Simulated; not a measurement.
# AlSiHS+ (quartet): one geometry, many settings

Aim: run AlSiHS+ (quartet) at one geometry under a spread of methods and options, and see what each costs and gives.

Method: the settings change from run to run; program: unnamed code, Gaussian basis.

20 further runs of the same task are left out: 7 that didn't finish, 13 set aside as unsound or not needed. Runs told in other sessions of the task aren't counted.

**1. The geometry**

The geometry is a PBE0/def2-TZVP stationary point (not a proven minimum) of the parent state, kept for this charge and spin.

4 atoms, charge 1, spin multiplicity 4.

Atoms are counted from 1 here; the program's logs count them from 0.

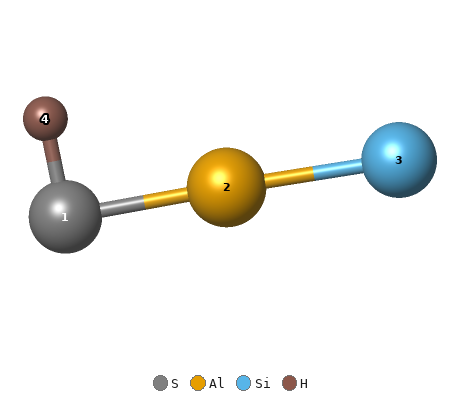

The geometry (sulfur grey, aluminium amber, silicon blue, hydrogen brown); atoms are numbered from 1 in the order of the file.

Coordinates:

```
S     0.0000   -0.3732    1.6695
Al    0.0000   -0.3075   -0.5286
Si    0.0000   -0.2912   -2.8750
H     0.0000    0.9719    1.7341
```

**2. CCSD on ROHF/STO-3G**

The input, in.yaml:

```yaml
crystal:
  periodic: [false, false, false]
  atoms:
    - {symbol: S, position_ang: [-0.000005, -0.373242, 1.669500]}
    - {symbol: Al, position_ang: [0.000013, -0.307465, -0.528629]}
    - {symbol: Si, position_ang: [-0.000005, -0.291203, -2.875005]}
    - {symbol: H, position_ang: [-0.000003, 0.971910, 1.734134]}
basis:
  gaussian: {orbitals: STO-3G}
total_charge: 1
magnetization: {spin_polarized: false, initial_magnetization: 3}
correlation: {method: ccsd, electrons: all}
scf: {lower_state_search: full}
```

Started as:

```bash
dft run in.yaml --threads 1 --pin off --events-out ev --progress --plain --max-ram 2393MiB
```

The program printed, cut to the lines that bear on the results:

```text
Functional definition: HF
  name "HF"
  cite "Fock, Z. Phys. 61, 126 (1930) doi:10.1007/BF01340294"
  parent pbe
[...]
295 factors; integrals over basis functions are off by at most 1.0e-4 eV
[...]
mean field -24984.04847257 eV, -918.1468465705 hartree, gradient 6.4e-6 eV, S^2 3.750000; 8 other end points of the search recorded, 0 dependent functions left out
[...]
determinant -24984.04847257 eV, -918.1468465705 hartree, with singles and doubles -24986.63761582 eV, -918.2419958301 hartree
determinant -24981.91599820 eV, -918.0684795832 hartree, with singles and doubles -24984.82979304 eV, -918.1755595684 hartree
determinant -24980.94266001 eV, -918.0327100641 hartree, with singles and doubles -24983.60059579 eV, -918.1303874025 hartree
reference -24984.04847257 eV, -918.1468465705 hartree; 23, 20 occupied and 5, 8 virtual orbitals, 295 factors
second order -1.89951845 eV of doubles, -0.00890700 eV of singles
cycle   1  -2.58957845 eV  change   -4.4e-4 eV  update   1.9e-3
[...]
cycle   7  -2.59109549 eV  change   -4.5e-7 eV  update   1.3e-5
Total energy: -24986.63956805 eV, -918.2420675733 hartree
```

Wall time 2.7 s (1 thread of Arm Neoverse V1, shared host).

From the report: correlation -2.5911 eV; T1 0.019; largest double amplitude 0.10.

**3. HF (ROHF)/def2-SVP**

Edit in.yaml of step 2 so:

```diff
@@ -8,6 +8,7 @@
 basis:
-  gaussian: {orbitals: STO-3G}
+  gaussian: {orbitals: def2-SVP}
 total_charge: 1
 magnetization: {spin_polarized: false, initial_magnetization: 3}
-correlation: {method: ccsd, electrons: all}
-scf: {lower_state_search: full}
+hamiltonian: {xc: hf}
+scf: {lower_state_search: off}
+output: {forces: true, orbitals: {seedname: orbitals}}
```

Same command.

The program printed, cut to the lines that bear on the results:

```text
Functional definition: HF
  name "HF"
  cite "Fock, Z. Phys. 61, 126 (1930) doi:10.1007/BF01340294"
  parent pbe
[...]
537 factors; integrals over basis functions are off by at most 1.1e-3 eV
[...]
mean field -25262.28501169 eV, -928.3718507879 hartree, gradient 6.2e-6 eV, S^2 3.750000; 0 other end points of the search recorded, 0 dependent functions left out
[...]
reference -25262.28501169 eV, -928.3718507879 hartree; 23, 20 occupied and 36, 39 virtual orbitals, 537 factors
Total energy: -25262.28501169 eV, -928.3718507879 hartree
Atom 0 at    -0.000005    -0.373242     1.669500 Å, force     0.000019     0.246390    -1.283451 eV/Å
Atom 1 at     0.000013    -0.307465    -0.528629 Å, force    -0.000030    -0.150271     0.426114 eV/Å
Atom 2 at    -0.000005    -0.291203    -2.875005 Å, force     0.000013     0.008616     0.710062 eV/Å
Atom 3 at    -0.000003     0.971910     1.734134 Å, force    -0.000001    -0.104736     0.147275 eV/Å
Dipole moment:     0.000012     0.223612    -0.608226 e Å
Checks for a lower state left out: stability, starts, cluster_reference, orbital_swaps, neighbouring_geometries, increment
```

Run time: 0.51 s. Hardware: 1 thread of Arm Neoverse V1, shared host.

**4. CCSD(T)/cc-pVDZ**

Edit in.yaml of step 3 so:

```diff
@@ -8,7 +8,8 @@
 basis:
-  gaussian: {orbitals: def2-SVP}
+  gaussian: {orbitals: cc-pVDZ}
 total_charge: 1
-magnetization: {spin_polarized: false, initial_magnetization: 3}
-hamiltonian: {xc: hf}
+magnetization: {spin_polarized: true, initial_magnetization: 3}
+hamiltonian: {xc: {name: r2SCAN}}
+correlation: {method: ccsd_t, electrons: valence}
+accuracy: high
 scf: {lower_state_search: off}
-output: {forces: true, orbitals: {seedname: orbitals}}
```

Same command.

The program printed, cut to the lines that bear on the results:

```text
Functional definition: r2SCAN
  name "r2SCAN"
  cite "Furness, Kaplan, Ning, Perdew & Sun, J. Phys. Chem. Lett. 11, 8208 (2020) doi:10.1021/acs.jpclett.0c02405"
  cite "Furness, Kaplan, Ning, Perdew & Sun, J. Phys. Chem. Lett. 11, 9248 (2020) doi:10.1021/acs.jpclett.0c03077"
  parent r2scan
[...]
1222 factors; integrals over basis functions are off by at most 3.5e-9 eV
[...]
mean field -25314.40743127 eV, -930.2873143776 hartree, gradient 3.9e-8 eV, S^2 3.753673; 0 other end points of the search recorded, 0 dependent functions left out
15 core orbitals not correlated: weight in the atoms' cores, before any rotation towards them, 1.000 or more for the frozen orbitals, at most 0.000 for the correlated occupied ones
reference -25270.10717677 eV, -928.6593100526 hartree; 8, 5 occupied and 36, 39 virtual orbitals, 1222 factors
second order -6.36645691 eV of doubles, -0.24196328 eV of singles
cycle   1  -7.02581609 eV  change   -4.2e-1 eV  update   8.3e-2
[...]
cycle  25  -7.29521488 eV  change  -3.8e-10 eV  update   1.2e-9
perturbative correction -0.29599440 eV, -0.0108775935 hartree
Total energy: -25277.69838605 eV, -928.9382818481 hartree
Checks for a lower state left out: stability, starts, cluster_reference, orbital_swaps, neighbouring_geometries, increment
```

Wall time 18 s (1 thread of Arm Neoverse V1, shared host).

From the report: ⟨S²⟩ of the determinant 3.754 (pure quartet: 3.75); correlation -7.5912 eV; T1 0.019; largest double amplitude 0.04. The orbitals are Kohn-Sham ones, so correlation energy and T1 don't compare with those on Hartree-Fock orbitals.

**5. CCSD(T) on ROHF/cc-pVDZ**

Edit in.yaml of step 4 so:

```diff
@@ -10,6 +10,4 @@
 total_charge: 1
-magnetization: {spin_polarized: true, initial_magnetization: 3}
-hamiltonian: {xc: {name: r2SCAN}}
-correlation: {method: ccsd_t, electrons: valence}
+magnetization: {spin_polarized: false, initial_magnetization: 3}
+correlation: {method: ccsd_t, electrons: outside_noble_gas}
 accuracy: high
-scf: {lower_state_search: off}
```

Same command.

The program printed, cut to the lines that bear on the results:

```text
Functional definition: HF
  name "HF"
  cite "Fock, Z. Phys. 61, 126 (1930) doi:10.1007/BF01340294"
  parent pbe
[...]
1222 factors; integrals over basis functions are off by at most 3.5e-9 eV
[...]
mean field -25270.55625068 eV, -928.6758132143 hartree, gradient 7.4e-8 eV, S^2 3.750000; 7 other end points of the search recorded, 0 dependent functions left out
[...]
determinant -25270.55625068 eV, -928.6758132143 hartree, with singles and doubles -25277.51621566 eV, -928.9315872096 hartree
determinant -25268.35645622 eV, -928.5949722590 hartree, with singles and doubles -25275.68243934 eV, -928.8641971730 hartree
determinant -25267.35217844 eV, -928.5580657312 hartree, with singles and doubles -25274.31517853 eV, -928.8139512648 hartree
determinant -25267.20014672 eV, -928.5524786685 hartree, with singles and doubles -25274.19186724 eV, -928.8094196586 hartree
determinant -25267.13361997 eV, -928.5500338555 hartree, with singles and doubles -25274.34419000 eV, -928.8150174168 hartree
determinant -25267.11730245 eV, -928.5494341978 hartree, with singles and doubles -25274.27512083 eV, -928.8124791714 hartree
15 core orbitals not correlated: weight in the atoms' cores, before any rotation towards them, 1.000 or more for the frozen orbitals, at most 0.000 for the correlated occupied ones
reference -25270.55625068 eV, -928.6758132143 hartree; 8, 5 occupied and 36, 39 virtual orbitals, 1222 factors
second order -5.93802138 eV of doubles, -0.02178673 eV of singles
cycle   1  -6.96078690 eV  change   -8.2e-4 eV  update   1.8e-3
[...]
cycle  20  -6.96188710 eV  change   3.3e-10 eV  update   1.2e-9
perturbative correction -0.27249744 eV, -0.0100140962 hartree
Total energy: -25277.79063523 eV, -928.9416719427 hartree
```

It took 19 s on 1 thread of Arm Neoverse V1, shared host.

From the report: correlation -7.2344 eV; T1 0.035; largest double amplitude 0.05.

**6. HF (UHF)/def2-SVP**

Edit in.yaml of step 5 so:

```diff
@@ -8,6 +8,6 @@
 basis:
-  gaussian: {orbitals: cc-pVDZ}
+  gaussian: {orbitals: def2-SVP}
 total_charge: 1
-magnetization: {spin_polarized: false, initial_magnetization: 3}
-correlation: {method: ccsd_t, electrons: outside_noble_gas}
-accuracy: high
+magnetization: {spin_polarized: true, initial_magnetization: 3}
+hamiltonian: {xc: hf}
+output: {orbitals: {seedname: orbitals}}
```

Launched as before.

The program printed:

```text
Functional definition: HF
  name "HF"
  cite "Fock, Z. Phys. 61, 126 (1930) doi:10.1007/BF01340294"
  parent pbe
  exchange = exact_x
  correlation = 0
537 factors; integrals over basis functions are off by at most 1.1e-3 eV
mean field evaluation 1: about -25259.7665 eV, gradient 1.5e1 eV
mean field evaluation 2: about -25259.7724 eV, gradient 1.5e1 eV
mean field evaluation 4: about -25262.1225 eV, gradient 2.1e0 eV
mean field evaluation 8: about -25262.3274 eV, gradient 1.8e-1 eV
mean field evaluation 16: about -25260.0780 eV, gradient 1.1e0 eV
mean field -25262.32946283 eV, -928.3734843370 hartree, gradient 2.7e-5 eV, S^2 3.758635; 0 other end points of the search recorded, 0 dependent functions left out
reference -25262.32946283 eV, -928.3734843370 hartree; 23, 20 occupied and 36, 39 virtual orbitals, 537 factors
Total energy: -25262.32946283 eV, -928.3734843370 hartree
```

Run time: 0.72 s. Hardware: 1 thread of Arm Neoverse V1, shared host.

From the report: ⟨S²⟩ of the determinant 3.759 (pure quartet: 3.75).

**7. MP2 on ROHF/cc-pVDZ**

Edit in.yaml of step 6 so:

```diff
@@ -8,6 +8,6 @@
 basis:
-  gaussian: {orbitals: def2-SVP}
+  gaussian: {orbitals: cc-pVDZ}
 total_charge: 1
-magnetization: {spin_polarized: true, initial_magnetization: 3}
-hamiltonian: {xc: hf}
-output: {orbitals: {seedname: orbitals}}
+magnetization: {spin_polarized: false, initial_magnetization: 3}
+correlation: {method: mp2, electrons: valence}
+accuracy: high
```

The command is unchanged.

The program printed, cut to the lines that bear on the results:

```text
Functional definition: HF
  name "HF"
  cite "Fock, Z. Phys. 61, 126 (1930) doi:10.1007/BF01340294"
  parent pbe
[...]
1222 factors; integrals over basis functions are off by at most 3.5e-9 eV
[...]
mean field -25270.55625068 eV, -928.6758132143 hartree, gradient 7.4e-8 eV, S^2 3.750000; 3 other end points of the search recorded, 0 dependent functions left out
[...]
15 core orbitals not correlated: weight in the atoms' cores, before any rotation towards them, 1.000 or more for the frozen orbitals, at most 0.000 for the correlated occupied ones
reference -25270.55625068 eV, -928.6758132143 hartree; 8, 5 occupied and 36, 39 virtual orbitals, 1222 factors
second order -5.93802138 eV of doubles, -0.02178673 eV of singles
Total energy: -25276.51605879 eV, -928.8948321228 hartree
```

It took 4.6 s on 1 thread of Arm Neoverse V1, shared host.

**8. NEVPT2(11,8)/STO-3G**

Edit in.yaml of step 7 so:

```diff
@@ -8,6 +8,7 @@
 basis:
-  gaussian: {orbitals: cc-pVDZ}
+  gaussian: {orbitals: STO-3G}
 total_charge: 1
 magnetization: {spin_polarized: false, initial_magnetization: 3}
-correlation: {method: mp2, electrons: valence}
+correlation: {method: sc_nevpt2, electrons: all, active_space: {window: {electrons: 11, orbitals: 8}, states: [{multiplicity: 4, weights: [0.5, 1]}, {multiplicity: 6, weights: [1]}], root: 1}}
 accuracy: high
+output: {forces: true}
```

The command is unchanged.

The program printed, cut to the lines that bear on the results:

```text
Functional definition: HF
  name "HF"
  cite "Fock, Z. Phys. 61, 126 (1930) doi:10.1007/BF01340294"
  parent pbe
[...]
488 factors; integrals over basis functions are off by at most 2.1e-8 eV
[...]
mean field -24984.04851943 eV, -918.1468482928 hartree, gradient 8.3e-8 eV, S^2 3.750000; 1 other end points of the search recorded, 0 dependent functions left out
reference -24984.04851943 eV, -918.1468482928 hartree; 23, 20 occupied and 5, 8 virtual orbitals, 488 factors
state -24984.26258413 eV, -918.1547150253 hartree
state -24982.28163518 eV, -918.0819164943 hartree
state -24984.26258413 eV, -918.1547150253 hartree; corrected -24985.95157855 eV, -918.2167844255 hartree
state -24982.28163518 eV, -918.0819164943 hartree; corrected -24983.85837447 eV, -918.1398605943 hartree
state -24979.36852767 eV, -917.9748617679 hartree
state -24979.36852767 eV, -917.9748617679 hartree; corrected -24980.90603067 eV, -918.0313639607 hartree
[...]
WARN: the results are in doubt because close orbitals or states may skew the forces
Total energy: -24983.85837447 eV, -918.1398605943 hartree
Atom 0 at    -0.000005    -0.373242     1.669500 Å, force    -0.000055    -0.760922     3.391823 eV/Å
Atom 1 at     0.000013    -0.307465    -0.528629 Å, force     0.000061     0.426620    -4.994583 eV/Å
Atom 2 at    -0.000005    -0.291203    -2.875005 Å, force    -0.000010    -0.245482     1.276310 eV/Å
Atom 3 at    -0.000003     0.971910     1.734134 Å, force     0.000004     0.579784     0.326450 eV/Å
Dipole moment:    -0.000000     0.146890     0.770676 e Å
In doubt: close orbitals or states may skew the forces
```

Wall time 6 s (1 thread of Arm Neoverse V1, shared host).

From the report: 560 determinants; active occupations (of the averaged states) 2.00, 2.00, 1.97, 1.37, 1.20, 1.00, 1.00, 0.47. The program marks this result as in doubt; its last lines say why.

**9. CCSD on ROHF/def2-mTZVP**

The input, in.yaml:

```yaml
crystal:
  periodic: [false, false, false]
  atoms:
    - {symbol: S, position_ang: [-0.000005, -0.373242, 1.669500]}
    - {symbol: Al, position_ang: [0.000013, -0.307465, -0.528629]}
    - {symbol: Si, position_ang: [-0.000005, -0.291203, -2.875005]}
    - {symbol: H, position_ang: [-0.000003, 0.971910, 1.734134]}
basis:
  gaussian: {orbitals: def2-mTZVP}
total_charge: 1
magnetization: {spin_polarized: false, initial_magnetization: 3}
correlation: {method: ccsd, electrons: outside_noble_gas}
output: {forces: true}
```

Same command.

The program printed, cut to the lines that bear on the results:

```text
Functional definition: HF
  name "HF"
  cite "Fock, Z. Phys. 61, 126 (1930) doi:10.1007/BF01340294"
  parent pbe
[...]
602 factors; integrals over basis functions are off by at most 1.0e-3 eV
[...]
mean field -25270.32983838 eV, -928.6674927157 hartree, gradient 1.4e-6 eV, S^2 3.750000; 6 other end points of the search recorded, 0 dependent functions left out
determinant -25270.32983838 eV, -928.6674927157 hartree, with singles and doubles -25276.77268838 eV, -928.9042630859 hartree
determinant -25268.18030361 eV, -928.5884987699 hartree, with singles and doubles -25275.09183700 eV, -928.8424929372 hartree
determinant -25267.24325916 eV, -928.5540630214 hartree, with singles and doubles -25273.80768542 eV, -928.7953012372 hartree
determinant -25267.05028974 eV, -928.5469715263 hartree, with singles and doubles -25273.68253541 eV, -928.7907020591 hartree
[...]
15 core orbitals not correlated: weight in the atoms' cores, before any rotation towards them, 1.000 or more for the frozen orbitals, at most 0.000 for the correlated occupied ones
reference -25270.32983838 eV, -928.6674927157 hartree; 8, 5 occupied and 46, 49 virtual orbitals, 602 factors
second order -5.46768265 eV of doubles, -0.02328984 eV of singles
cycle   1  -6.44398512 eV  change   -1.1e-3 eV  update   1.9e-3
[...]
cycle  10  -6.44543307 eV  change   -8.6e-7 eV  update   7.6e-7
[...]
Total energy: -25276.77527145 eV, -928.9043580122 hartree
Atom 0 at    -0.000005    -0.373242     1.669500 Å, force     0.000011    -0.340968    -0.997640 eV/Å
Atom 1 at     0.000013    -0.307465    -0.528629 Å, force    -0.000019    -0.092413     0.375076 eV/Å
Atom 2 at    -0.000005    -0.291203    -2.875005 Å, force     0.000008    -0.004509     0.483079 eV/Å
Atom 3 at    -0.000003     0.971910     1.734134 Å, force    -0.000000     0.437890     0.139486 eV/Å
Dipole moment:     0.000008     0.215456    -0.586555 e Å
```

It took 19 s on 1 thread of Arm Neoverse V1, shared host.

From the report: correlation -6.4454 eV; T1 0.036; largest double amplitude 0.04.

**10. CCSD/cc-pVDZ**

Edit in.yaml of step 9 so:

```diff
@@ -8,6 +8,7 @@
 basis:
-  gaussian: {orbitals: def2-mTZVP}
+  gaussian: {orbitals: cc-pVDZ, point_charges: [{charge: -0.50, position_ang: [2.614, 0.284, -0.118]}]}
 total_charge: 1
 magnetization: {spin_polarized: false, initial_magnetization: 3}
+hamiltonian: {xc: {name: B3LYP}}
 correlation: {method: ccsd, electrons: outside_noble_gas}
-output: {forces: true}
+accuracy: high
```

The command is unchanged.

The program printed, cut to the lines that bear on the results:

```text
Functional definition: B3LYP
  name "B3LYP"
  cite "Stephens, Devlin, Chabalowski & Frisch, J. Phys. Chem. 98, 11623 (1994) doi:10.1021/j100096a001"
  cite "Becke, Phys. Rev. A 38, 3098 (1988) doi:10.1103/PhysRevA.38.3098"
  cite "Lee, Yang & Parr, Phys. Rev. B 37, 785 (1988) doi:10.1103/PhysRevB.37.785"
  cite "Vosko, Wilk & Nusair, Can. J. Phys. 58, 1200 (1980) doi:10.1139/p80-159"
[...]
1222 factors; integrals over basis functions are off by at most 3.5e-9 eV
[...]
mean field -25320.30924728 eV, -930.5042021155 hartree, gradient 8.6e-8 eV, S^2 3.750000; 3 other end points of the search recorded, 0 dependent functions left out
[...]
15 core orbitals not correlated: weight in the atoms' cores, before any rotation towards them, 1.000 or more for the frozen orbitals, at most 0.000 for the correlated occupied ones
reference -25272.49665148 eV, -928.7471216283 hartree; 8, 5 occupied and 36, 39 virtual orbitals, 1222 factors
second order -6.37176773 eV of doubles, -0.29776304 eV of singles
cycle   1  -7.11307450 eV  change   -4.5e-1 eV  update   8.0e-2
[...]
cycle  27  -7.37382940 eV  change  -6.4e-10 eV  update   1.3e-9
Total energy: -25279.87048087 eV, -929.0181048605 hartree
```

It took 22 s on 1 thread of Arm Neoverse V1, shared host.

From the report: correlation -7.3738 eV; T1 0.025; largest double amplitude 0.04. The orbitals are Kohn-Sham ones, so correlation energy and T1 don't compare with those on Hartree-Fock orbitals.

**11. All runs side by side**

Where basis and cores are those of an earlier UCCSDT(Q)/cc-pVDZ run (-25277.8638 eV), and the records show the same count of frozen orbitals and kind of state, the miss against it is given; a blank cell means that this couldn't be shown. † marks a result that the program doubts.

| level | correlated | functions | energy (eV) | from UCCSDT(Q) (meV) | time |
| --- | --- | --- | --- | --- | --- |
| CCSD on ROHF/STO-3G | all | 28 | -24986.6396 |  | 2.7 s |
| HF (ROHF)/def2-SVP |  | 59 | -25262.2850 |  | 0.51 s |
| CCSD(T)/cc-pVDZ (on r2SCAN orbitals) | valence | 59 | -25277.6984 | 165.4 | 18 s |
| CCSD(T) on ROHF/cc-pVDZ | outside noble gas | 59 | -25277.7906 | 73.1 | 19 s |
| HF (UHF)/def2-SVP |  | 59 | -25262.3295 |  | 0.72 s |
| MP2 on ROHF/cc-pVDZ | valence | 59 | -25276.5161 | 1347.7 | 4.6 s |
| NEVPT2(11,8)/STO-3G (excited root 1 of an average) † | all | 28 | -24983.8584 |  | 6 s |
| CCSD on ROHF/def2-mTZVP | outside noble gas | 69 | -25276.7753 |  | 19 s |
| CCSD/cc-pVDZ (beside a point charge, on B3LYP orbitals) | outside noble gas | 59 | -25279.8705 |  | 22 s |

**12. Outcome**

| quantity | value |
| --- | --- |
| runs | 9 |
| quickest | HF (ROHF)/def2-SVP, 0.51 s |
| slowest | CCSD/cc-pVDZ (beside a point charge, on B3LYP orbitals), 22 s |

What this shows: Total energies in different bases, with other cores or another treatment of relativity can't be set against each other. CCSD/cc-pVDZ (beside a point charge, on B3LYP orbitals) took 42 times as long as HF (ROHF)/def2-SVP; the jobs differ in more than the method. Among the correlated runs with a miss given, it spans +73 to +1348 meV. Cores frozen from Kohn-Sham orbitals shift the total energy.
